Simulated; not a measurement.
## V_O (−1) in a 96-atom cell of SiO2 (P4_2/mnm)

One charge state (−1) of a vacancy in SiO2 (P4_2/mnm), run in a cell of 96 host atoms with 1 O taken out.

Method: plane-wave PAW DFT, r2SCAN and PBEsol; relaxation and single points of a defect supercell at fixed charge in a uniform background.

## (1) Set-up

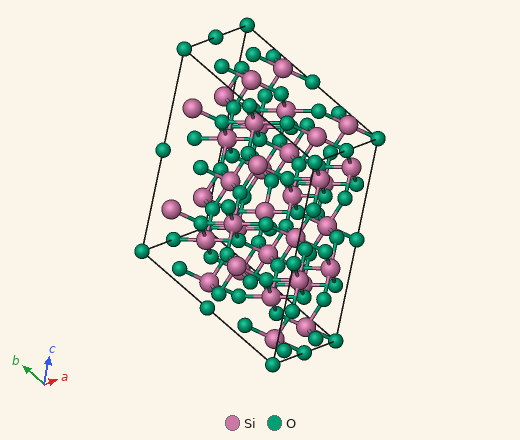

The cell as given, from a free direction (silicon pink, oxygen teal). Bonds to atoms that aren't drawn are left out. Some periodic images of atoms are drawn too.

The cell holds 95 atoms: 32 Si and 63 O. Its edges and angles: a = 9.926 Å, b = 9.926 Å, c = 11.836 Å, α = 53.4°, β = 53.4°, γ = 73.2°. It derives from SiO2 (space group P4_2/mnm). Nearest the centre at fractional (0.528, 0.722, 0.375): Si74 at 1.76 Å, Si84 at 1.76 Å, Si28 at 1.81 Å, O82 at 2.30 Å, O78 at 2.53 Å, O80 at 2.53 Å, O88 at 2.53 Å, O79 at 2.53 Å. The cell carries charge −1.

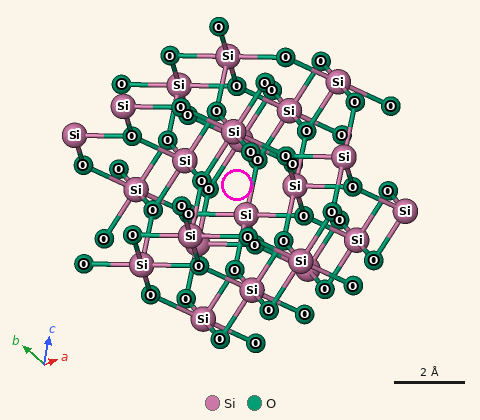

The atoms within 5 Å of the centre. A ring marks the centre wherever it is empty.

The host's dielectric constants go in as inputs: (3.41, 3.41, 3.58) for the electrons alone, (11.60, 11.60, 9.01) with the ions, computed on the host (DFPT, PBEsol, on the r2SCAN cell), and a cell off the functional's own equilibrium shifts the ionic part.

The cell's shortest repeat is 9.9 Å.

The total moment is held at 1 μB.

## (2) Relaxation, r2SCAN

Each atom starts 0.05 Å or so off its site in a random direction: a symmetric start keeps its symmetry, and would miss off-centre moves and Jahn–Teller distortions. Forces are taken at one point at (¼, ¼, ¼). The cell holds 1 electron more than the neutral one, with a uniform background that keeps it neutral on the whole. The electron count is odd, so at least one spin is unpaired; this run locks the moment at 1 μB.

Contents of qm1_M1.relax/input.yaml:

```yaml
crystal:
  lattice:
    - [0.0, 8.36959071, 5.3368095]
    - [8.36959071, 0.0, 5.3368095]
    - [8.36959071, 8.36959071, 0.0]
  atoms:
    - { symbol: Si, position: [0.0, 0.0, 0.0] }
    - { symbol: Si, position: [0.25, 0.25, 0.25] }
[... 1 atom line left out ...]
    - { symbol: Si, position: [0.375, 0.375, 0.375] }
[... 6 atom lines left out ...]
    - { symbol: O, position: [0.22194833, 0.02805167, 0.375] }
[... 2 atom lines left out ...]
    - { symbol: Si, position: [0.25, 0.25, 0.75] }
[... 1 atom line left out ...]
    - { symbol: Si, position: [0.375, 0.375, 0.875] }
[... 5 atom lines left out ...]
    - { symbol: O, position: [0.27805167, 0.47194833, 0.625] }
[... 1 atom line left out ...]
    - { symbol: O, position: [0.47194833, 0.27805167, 0.625] }
[... 1 atom line left out ...]
    - { symbol: Si, position: [0.25, 0.75, 0.25] }
[... 1 atom line left out ...]
    - { symbol: Si, position: [0.375, 0.875, 0.375] }
    - { symbol: O, position: [0.0, 0.5, 0.15305167] }
    - { symbol: O, position: [0.25, 0.75, 0.40305167] }
    - { symbol: O, position: [0.0, 0.5, 0.34694833] }
[... 2 atom lines left out ...]
    - { symbol: O, position: [0.27805167, 0.97194833, 0.125] }
    - { symbol: O, position: [0.22194833, 0.52805167, 0.375] }
    - { symbol: O, position: [0.47194833, 0.77805167, 0.125] }
[... 1 atom line left out ...]
    - { symbol: Si, position: [0.25, 0.75, 0.75] }
    - { symbol: Si, position: [0.125, 0.625, 0.625] }
[... 4 atom lines left out ...]
    - { symbol: O, position: [0.25, 0.75, 0.59694833] }
[... 1 atom line left out ...]
    - { symbol: O, position: [0.27805167, 0.97194833, 0.625] }
    - { symbol: O, position: [0.22194833, 0.52805167, 0.875] }
    - { symbol: O, position: [0.47194833, 0.77805167, 0.625] }
    - { symbol: Si, position: [0.5, 0.0, 0.0] }
[... 1 atom line left out ...]
    - { symbol: Si, position: [0.625, 0.125, 0.125] }
    - { symbol: Si, position: [0.875, 0.375, 0.375] }
    - { symbol: O, position: [0.5, 0.0, 0.15305167] }
[... 1 atom line left out ...]
    - { symbol: O, position: [0.5, 0.0, 0.34694833] }
[... 2 atom lines left out ...]
    - { symbol: O, position: [0.77805167, 0.47194833, 0.125] }
    - { symbol: O, position: [0.72194833, 0.02805167, 0.375] }
[... 1 atom line left out ...]
    - { symbol: Si, position: [0.5, 0.0, 0.5] }
[... 6 atom lines left out ...]
    - { symbol: O, position: [0.75, 0.25, 0.59694833] }
[... 1 atom line left out ...]
    - { symbol: O, position: [0.77805167, 0.47194833, 0.625] }
    - { symbol: O, position: [0.72194833, 0.02805167, 0.875] }
[... 2 atom lines left out ...]
    - { symbol: Si, position: [0.75, 0.75, 0.25] }
    - { symbol: Si, position: [0.625, 0.625, 0.125] }
    - { symbol: Si, position: [0.875, 0.875, 0.375] }
[... 1 atom line left out ...]
    - { symbol: O, position: [0.75, 0.75, 0.40305167] }
    - { symbol: O, position: [0.5, 0.5, 0.34694833] }
    - { symbol: O, position: [0.75, 0.75, 0.09694833] }
    - { symbol: O, position: [0.77805167, 0.97194833, 0.125] }
    - { symbol: O, position: [0.72194833, 0.52805167, 0.375] }
    - { symbol: O, position: [0.97194833, 0.77805167, 0.125] }
    - { symbol: Si, position: [0.5, 0.5, 0.5] }
[... 1 atom line left out ...]
    - { symbol: Si, position: [0.625, 0.625, 0.625] }
    - { symbol: Si, position: [0.875, 0.875, 0.875] }
    - { symbol: O, position: [0.5, 0.5, 0.65305167] }
[... 6 atom lines left out ...]
    - { symbol: O, position: [0.97194833, 0.77805167, 0.625] }
  host:
    repeats: [2, 2, 2]
    atoms:
      - { symbol: Si, position: [0.0, 0.0, 0.0] }
      - { symbol: Si, position: [0.5, 0.5, 0.5] }
      # ... 10 more atoms of the perfect host
total_charge: -1
basis:
  ecutwfc: 500
  xc_grid: 2
hamiltonian:
  xc: r2scan
  pseudopotentials: { kind: paw, paw: { folder: soft_1 } }
kpoints:
  mp_grid: { grid: [1, 1, 1], shift: [0.25, 0.25, 0.25] }
magnetization:
  spin_polarized: true
  initial_magnetization: 1
  spin_locking: { lock_magnetization: hard }
scf:
  occupations: { method: fixed }
  max_iter: 60
output:
  forces: true
  charged_corrections:
    epsilon: [3.41, 3.41, 3.58]
    static_epsilon: [11.6, 11.6, 9.01]
    defect_position: [0.528052, 0.721948, 0.375]
relax:
  f_tol: 0.02
  max_steps: 80
  random_displacement: { amplitude: 0.05, seed: 8896 }
checkpoint:
  write: "../qm1_M1.relax.run"
  compress: false
  write_wavefunctions: true
  write_every: 100000
```

Run with:

```console
> dft run input.yaml --threads 8 --pin off --max-ram 22609MiB --backend cpu --events-out ev --progress --plain --runs-dir out
```

Numbers of over 12 decimals in the logs are rounded to 6 here.

The program printed:

```text
[... repeated set-up lines and file paths are left out, and long positions are rounded to six places ...]
Warning: This run holds its total moment fixed (magnetization.spin_locking.lock_magnetization: hard) and mixes its density by anderson or broyden (scf.mixing.algorithm, typed or taken by auto). [...]
Engine: dft, aarch64-unknown-linux-gnu
Pseudopotentials: kind: paw
Pseudopotential: Si, paw, valence charge 4, recommended cutoff 500 eV (meta_gga), soft_1/Si.paw
Pseudopotential: O, paw, valence charge 6, recommended cutoff 500 eV (meta_gga), soft_1/O.paw
Functional definition: r2SCAN
  parameter k0 = 0.174
  parameter k1 = 0.065
  parameter a1 = 4.9479
  exchange = r2scan_x(k0 = k0, k1 = k1, a1 = a1)
  correlation = r2scan_c
Crystal: 95 atoms, lattice volume = 747.688 Å³
Basis set: ecut = 500 eV, 18959 PW (Γ), exchange–correlation on 150×150×180 points (8 copies of the dense FFT grid, shifted against one another)
Bands: 349, of which v1, the nominal top of the filled ones, is band 254 counted from 1 (253 counted from 0)
Symmetry: 1 space group operations
k-points: 1
Non-local potential: Si, projectors of the file, l = 0: 2, l = 1: 2, l = 2: 1
Non-local potential: O, projectors of the file, l = 0: 2, l = 1: 2, l = 2: 1
PAW form: soft (Blöchl's): semilocal exchange-correlation on the pseudo side does not see the compensation charge
PAW frozen core: Si, regenerated for the run's functional (the file was generated under x = pbe(κ = 0.804, μ = 0.219515), c = pbe(β = 0.066725))
PAW frozen core: O, regenerated for the run's functional (the file was generated under x = pbe(κ = 0.804, μ = 0.219515), c = pbe(β = 0.066725))
PAW one-centre angular grid: Si, 302 points (default); XC on 160 Gauss nodes
PAW one-centre angular grid: O, 302 points (default); XC on 160 Gauss nodes
Initial density: superposition of atomic densities (chi_scale 0.1, normalization cell, long waves kept (reshape's long-wave potential 0.18 eV rms))
Starting moments: Σ|m| = 1 μB on 95 of 95 sites
Initial wavefunctions: pseudopotential atomic-orbital guess
Functional: x = r2scan, c = r2scan; τ floored in thin density (d = 2e-4 eV/Å³)
SCF iter   1: F=—  HF=-56372.346865 eV  |F-HF|=—  |Δ(HF+E_count)|=         —  Δρ=7.16e-2 (↑7.13e-2 ↓7.16e-2)  dr2=1.29e2  dr2_τ=4.36e0  dr2_m=1.21e-1  M=1.000 μB ∫|m|=1.022 μB  β_m=1.20  ethr=3.10e-3  ⟨swp⟩=5.0  Hψ=2264  notcnv=0  defer=186
preconditioner: auto → Resta (q_TF=auto, 2.557 Å⁻¹)  ε∞=3.1  [insulator: Δε(μ)=0.139 eV  Ē_g=20.859 eV  n_scr=200 (ndim 8)  ℏωp=30.6 eV  f_vac=0.000  ε∞_Penn≈3.1]
spin=Collinear: Resta preconditioning applied to the charge; magnetization (m = ρ↑ − ρ↓) channel mixes plain (no charge-response kernel on spin).
SCF iter   2: F=—  HF=-56356.935502 eV  |F-HF|=—  |Δ(HF+E_count)|=    1.54e1  Δρ=3.91e-2 (↑3.91e-2 ↓3.90e-2)  dr2=3.90e1  dr2_τ=4.04e-1  dr2_m=8.20e-3  M=1.000 μB ∫|m|=1.204 μB  β_m=1.20  ethr=3.10e-3  ⟨swp⟩=3.0  Hψ=1222  notcnv=0  defer=187  κ⁻¹=1.0e0(r=1)
SCF iter   3: F=—  HF=-56355.772724 eV  |F-HF|=—  |Δ(HF+E_count)|=    1.16e0  Δρ=1.86e-2 (↑1.86e-2 ↓1.86e-2)  dr2=4.89e0  dr2_τ=9.08e-2  dr2_m=3.21e-3  M=1.000 μB ∫|m|=1.507 μB  β_m=1.20  ethr=3.10e-3  ⟨swp⟩=3.0  Hψ=1113  notcnv=0  defer=187  κ⁻¹=6.1e-2(r=2)
SCF iter   4: F=—  HF=-56356.561867 eV  |F-HF|=—  |Δ(HF+E_count)|=   7.89e-1  Δρ=1.20e-2 (↑1.17e-2 ↓1.20e-2)  dr2=1.45e0  dr2_τ=4.27e-2  dr2_m=1.62e-3  M=1.000 μB ∫|m|=1.492 μB  β_m=1.20  ethr=9.65e-4  ⟨swp⟩=4.0  Hψ=1069  notcnv=0  defer=187  κ⁻¹=7.4e-3(r=3)
SCF iter   5: F=—  HF=-56356.856791 eV  |F-HF|=—  |Δ(HF+E_count)|=   2.95e-1  Δρ=1.73e-3 (↑1.73e-3 ↓1.51e-3)  dr2=7.92e-2  dr2_τ=8.73e-4  dr2_m=2.87e-3  M=1.000 μB ∫|m|=1.398 μB  β_m=1.20  ethr=2.86e-4  ⟨swp⟩=4.0  Hψ=1132  notcnv=0  defer=187  κ⁻¹=2.8e-4(r=4)
SCF iter   6: F=—  HF=-56356.861511 eV  |F-HF|=—  |Δ(HF+E_count)|=   4.72e-3  Δρ=1.40e-3 (↑1.40e-3 ↓1.05e-3)  dr2=4.73e-2  dr2_τ=5.15e-4  dr2_m=1.17e-3  M=1.000 μB ∫|m|=1.325 μB  β_m=1.20  ethr=1.56e-5  ⟨swp⟩=4.5  Hψ=878  notcnv=0  defer=187  κ⁻¹=1.3e-4(r=5)
SCF iter   7: F=—  HF=-56356.867403 eV  |F-HF|=—  |Δ(HF+E_count)|=   5.89e-3  Δρ=9.83e-4 (↑9.83e-4 ↓6.17e-4)  dr2=2.48e-2  dr2_τ=1.09e-4  dr2_m=4.66e-4  M=1.000 μB ∫|m|=1.225 μB  β_m=1.20  ethr=9.33e-6  ⟨swp⟩=5.5  Hψ=895  notcnv=0  defer=187  κ⁻¹=1.6e-5(r=6)
SCF iter   8: F=—  HF=-56356.865720 eV  |F-HF|=—  |Δ(HF+E_count)|=   1.68e-3  Δρ=6.89e-4 (↑6.89e-4 ↓5.23e-4)  dr2=1.28e-2  dr2_τ=6.79e-5  dr2_m=2.21e-4  M=1.000 μB ∫|m|=1.218 μB  β_m=1.20  ethr=4.90e-6  ⟨swp⟩=4.0  Hψ=656  notcnv=0  defer=187  κ⁻¹=1.4e-5(r=7)
SCF iter   9: F=—  HF=-56356.863542 eV  |F-HF|=—  |Δ(HF+E_count)|=   2.18e-3  Δρ=2.75e-4 (↑2.75e-4 ↓2.52e-4)  dr2=1.82e-3  dr2_τ=1.67e-5  dr2_m=2.10e-4  M=1.000 μB ∫|m|=1.175 μB  β_m=1.20  ethr=2.52e-6  ⟨swp⟩=5.0  Hψ=1009  notcnv=0  defer=187  κ⁻¹=4.4e-6(r=8)
SCF iter  10: F=—  HF=-56356.865482 eV  |F-HF|=—  |Δ(HF+E_count)|=   1.94e-3  Δρ=2.81e-4 (↑2.81e-4 ↓1.34e-4)  dr2=1.38e-3  dr2_τ=9.62e-6  dr2_m=1.76e-4  M=1.000 μB ∫|m|=1.179 μB  β_m=1.20  ethr=3.59e-7  ⟨swp⟩=3.5  Hψ=1097  notcnv=0  defer=187  κ⁻¹=8.2e-6(r=8)
[...]
relax step   9: F+E_penalty+E_count = -56361.11797769 eV  Δ(F+E_penalty+E_count) = -1.538e-4 eV  max|allowed force component| = 6.580e-3 eV/Å  Δτ_max = 0.0024 Å  (6 SCF iters, accepted)
NSCF: frozen V_eff on 1 k-points
the band table was solved once a step of the walk had ended and its energy, with any forces and stress, was formed, with the checks that follow a solve (3525 applications of the Hamiltonian). They found nothing against the state; [...]
iter 1 solved again at ethr=3.98e-12 eV; its pass at ethr=3.10e-3 eV (dr2=2.02e-8 eV) is discarded
SCF iter   1: F=—  HF=-56361.117978 eV  |F-HF|=—  |Δ(HF+E_count)|=         —  Δρ=1.25e-6 (↑1.24e-6 ↓1.25e-6)  dr2=2.02e-8  dr2_τ=6.67e-10  dr2_m=3.03e-10  M=1.000 μB ∫|m|=1.131 μB  β_m=1.20  ethr=3.98e-12  ⟨swp⟩=1.0  Hψ=1942  notcnv=0
SCF iter   2: F=-56361.117978 eV  HF=-56361.117978 eV  |F-HF|=6.88e-9  |Δ(HF+E_count)|=   5.80e-9  Δρ=8.65e-7 (↑8.65e-7 ↓8.62e-7)  dr2=9.85e-9  dr2_τ=3.28e-10  dr2_m=1.11e-11  M=1.000 μB ∫|m|=1.131 μB  ethr=3.98e-12  ⟨swp⟩=3.0  Hψ=1215  notcnv=0
SCF 10 converged in 2 iterations: F = -56361.117978 eV  dr2 = 9.85e-9
NSCF: frozen V_eff on 1 k-points
the band table was solved once a step of the walk had ended and its energy, with any forces and stress, was formed, with the checks that follow a solve (2247 applications of the Hamiltonian). They found nothing against the state; [...]
SCF converged after 2 iterations
Stability not checked: this state was not tested for a lower state beside it, because the mixer in use, unlike msr1, does not test its closes by its own steps (another_mixer; see scf.mixing.algorithm and scf.lower_state_search)
Magnetization: 1.0000 μB (254.0000 up, 253.0000 down)
Absolute magnetization: 1.1321 μB (∫|ρ↑−ρ↓|, with the PAW one-centre terms)
Spin contamination: 0.0071 ħ² per cell (⟨S²⟩ above its minimum at these occupations)
Per-site moments (μB) at R_I (Å): [(-0.000127649, 0.725081), (-4.4881611793066195e-6, 0.721305), (-3.491400699820005e-6, 0.727272), [... 92 left out ...]
Free energy (F): -56361.117978 eV
Harris-Foulkes:  -56361.117978 eV  (|F-HF|=6.88e-9)
Internal energy: -56361.117978 eV  (E = F + TS)
E sigma→0 (E₀):  -56361.117978 eV
Fermi energy:    14.641668 (↑ 14.641668, ↓ 11.149181) eV
--- Per-component energies (eV) ---
  E_band       = 626.471492
  E_kinetic    = 12537.472162
  E_local      = -19526.516391  (includes V_loc(G=0)·N_el)
  E_nonlocal   = 3882.090696
  E_hartree    = 7243.284899
  E_xc         = -6290.329906
  E_vxc        = -8266.917897  (∫ρ·V_xc dr)
  E_paw        = -27034.645446  (= ΣΔE_a)
  E_vpaw       = -2977.658396  (= ΣTr[D̂ρ^β])
  E_aug_tail   = 0.019738  (compensation charges beyond the density's cutoff)
  E_vtau       = 491.412206  (kinetic-family band-sum trace: ∫τ·v_τ [+ j·A + Jᵃ·Aᵃ] dr)
  E_ewald      = -27168.035578
  E_core_change = -4.458150  (= ΣΔE_core)
  E_smearing   = -0.000000  (= −TS)
  E_closure    = -0.000000  (closes the sum)
  E_deformation_potential = -19.073197  (in the stress; not in F)
  Σ components = -56361.117978   (vs F -56361.117978, Δ=0.00e0)
--- Forces (eV/Å), atoms counted from 1 ---
  atom   1  Si     0.00169645    -0.00163596    -0.00076480
  atom   2  Si     0.00024062    -0.00070947    -0.00011263
  [... 25 atoms left out ...]
  atom  28  Si     0.00042291    -0.00110479    -0.00111925
  [... 24 atoms left out ...]
  atom  53  O      0.00364074     0.00660409    -0.00095407
  [... 1 atom left out ...]
  atom  55  O     -0.00484273    -0.00447489    -0.00108711
  [... 18 atoms left out ...]
  atom  74  Si     0.00473579    -0.00072440    -0.00064324
  [... 3 atoms left out ...]
  atom  78  O     -0.00627410     0.00504422     0.00030828
  atom  79  O     -0.00307247    -0.00164373    -0.00202188
  atom  80  O     -0.00511994     0.00162234     0.00226927
  [... 1 atom left out ...]
  atom  82  O      0.00524358     0.00204663     0.00158997
  [... 1 atom left out ...]
  atom  84  Si     0.00137367    -0.00003634    -0.00231353
  [... 3 atoms left out ...]
  atom  88  O     -0.00150298     0.00164946     0.00023901
  [... 7 atoms left out ...]
  max |Σ_I F_I| component: 4.89e-3 eV/Å
--- Charged-cell corrections in eV (Makov–Payne, q = -1.000 e, ε = [11.600, 11.600, 9.010]) ---
  F (periodic)     = -56361.117978  (uncorrected; the corrections below are reported, never added to it)
  E_corr1          = +0.214881  (monopole, q²α_M/2ε̄L, of the cell on which ε is isotropic)
  F Makov-Payne    = -56360.903097  (F + E_corr1; no measured alignment; for a localised charge, not one spread in a band: unchecked)
  no potential alignment in this run, which stands beside a crystal: run the host's input off dft write-host-input, and read the two finished runs by dft place-levels (neither reads a slab, a wire or a sheet, whose cell leaves a vacuum)
--- Band table (eV) ---
  k-point 0 ↑: bands = ["-13.4481", "-12.7658", "-12.5362", "-12.5267", [... 341 left out ...] "23.7549", "23.8120", "23.8501", "23.8831"]
  k-point 0 ↓: bands = ["-13.4433", "-12.7623", "-12.5348", "-12.5211", [... 341 left out ...] "23.7707", "23.8235", "23.8704", "23.8991"]
--- Relaxed structure (9 steps of the walk, 8 accepted, 0 SCFs on fresh bases) ---
  F+E_penalty+E_count = -56361.11797769 eV   max|allowed force component| = 6.580e-3 eV/Å
  atoms:
    - { symbol: Si, position: [-0.002438, -0.003348, 0.003134] }
    - { symbol: Si, position: [0.252997, 0.249386, 0.249042] }
    [... 25 atoms left out ...]
    - { symbol: Si, position: [0.376187, 0.873917, 0.375177] }
    [... 24 atoms left out ...]
    - { symbol: O, position: [0.501212, 0.009057, 0.145651] }
    [... 1 atom left out ...]
    - { symbol: O, position: [0.501048, 0.009195, 0.344435] }
    [... 18 atoms left out ...]
    - { symbol: Si, position: [0.736241, 0.738063, 0.263046] }
    [... 3 atoms left out ...]
    - { symbol: O, position: [0.747587, 0.748775, 0.406108] }
    - { symbol: O, position: [0.501465, 0.502602, 0.344148] }
    - { symbol: O, position: [0.747527, 0.748772, 0.098135] }
    [... 1 atom left out ...]
    - { symbol: O, position: [0.736668, 0.513545, 0.375076] }
    [... 1 atom left out ...]
    - { symbol: Si, position: [0.512109, 0.514239, 0.487062] }
    [... 3 atoms left out ...]
    - { symbol: O, position: [0.501437, 0.502665, 0.652109] }
    [... 7 atoms left out ...]
```

It took 4.4 min on 8 threads of Arm Neoverse V2, shared host; peak memory 4.2 GiB.

Step by step:

```tsv
step	energy less that of the first step (eV)	largest force component (eV/Å)
1	0.0000	3.5288
2	-2.3315	2.2995
3	-3.7159	2.2680
4	-4.1503	0.3288
5	-4.2403	0.1957
6	-4.1594	0.7123
7	-4.2458	0.0910
8	-4.2497	0.0222
9	-4.2499	0.0066
```

Relaxation step 6 was tried and not accepted.

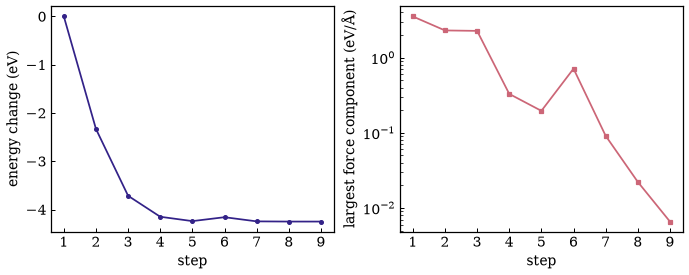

Energy and largest force along the relaxation.

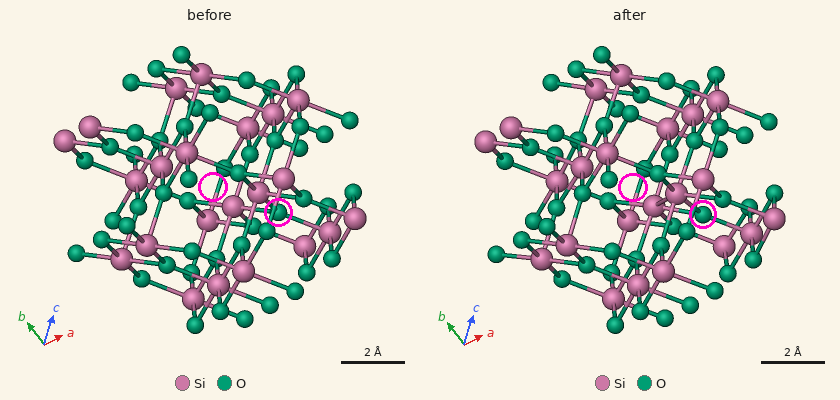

Before and after: the atoms that start within 5 Å of the centre. O82, which moves most, is ringed if it is among them. A ring with no atom in it marks the empty centre.

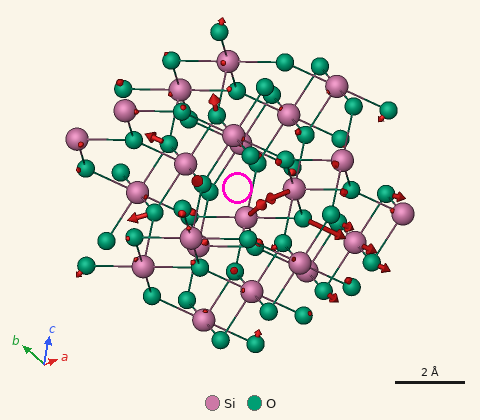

Displacements in the relaxation from the typed sites near the centre, exaggerated, the mean shift taken out; the longest in the cell stands for 0.17 Å. A ring marks the centre wherever it is empty.

The atoms that moved most (Å, from the sites as typed, ahead of the random displacement, the mean shift of all atoms taken out):

```tsv
atom	dx	dy	dz	length
O82	-0.118	0.118	0.000	0.167
Si84	0.013	-0.013	0.140	0.141
Si74	0.012	-0.012	-0.138	0.139
O30	0.019	-0.059	-0.054	0.082
O44	0.059	-0.017	-0.054	0.082
O55	0.058	-0.018	0.054	0.081
O53	0.016	-0.058	0.054	0.081
Si52	-0.048	0.047	0.000	0.067
```

The largest force component ends at 0.0066 eV/Å, within the tolerance of 0.02 eV/Å. The energy fell by 4.25 eV, counted from the randomly displaced start.

Neighbours of the ideal centre at the end:

```tsv
atom	distance (Å)
Si84	1.647
Si74	1.651
Si28	1.798
O82	2.468
O80	2.518
O79	2.518
O88	2.520
O78	2.523
```

Among the atoms that came to bonding distance: Si74–Si84 2.39 Å (from 2.67).

(Continued in part 2 of 2.)

[Logs are printed without paths, hosts, clocks, repeated set-up lines and the standing remarks that a program may print on its own settings, such as how far it seeks lower states.]

[Hosts, paths, dates, database ids (printed as entryN), source tags and the programs' standing remarks are cut or masked in the printed files.]

[A defect's name tells the site on which it was built; relaxed atoms can leave that site.]

[For some hosts the program warned that the k-mesh of the response run may be too coarse for force constants and the static dielectric constant; such warnings are not shown here.]
